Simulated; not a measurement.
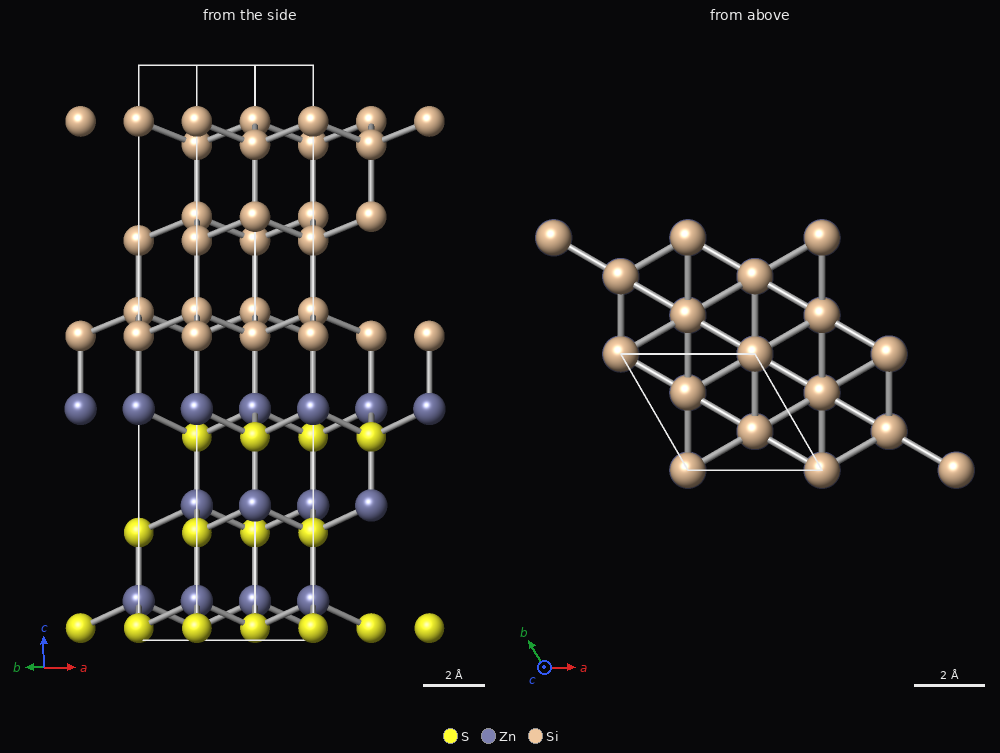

A ball-and-stick picture of a periodic stack of two materials, seen from the side and from above; the box is the simulation cell in a reduced setting, and 2×2 cells are drawn in the plane (a layer on the cell's face shows at both ends).

Question: What does the stack consist of?

Answer: ZnS (1 1 1) (F-43m, 6 atoms) and Si (1 1 1) (Fd-3m, 6 atoms).

Question: Give the in-plane cell and the period of the stack.

Answer: The in-plane vectors are 3.85 and 3.85 Å long, those of ZnS, to which Si is strained; the stack repeats after 19.0 Å.

The atoms and the stacking vector were relaxed with the program, DFT PBE, scalar-relativistic, plane waves, PAW, the in-plane cell held. The two parents, named as they started, are listed structures, not always the stable forms, and thin layers can change their stacking on relaxation.

Time and hardware: the PBE cell relaxation behind this (12 atoms in its input) took 9 min (wall time) on one thread of Intel Xeon Platinum 8259CL (Skylake/Cascade Lake), with a peak memory of 0.82 GiB. The host was shared with other jobs. The program was a development build.
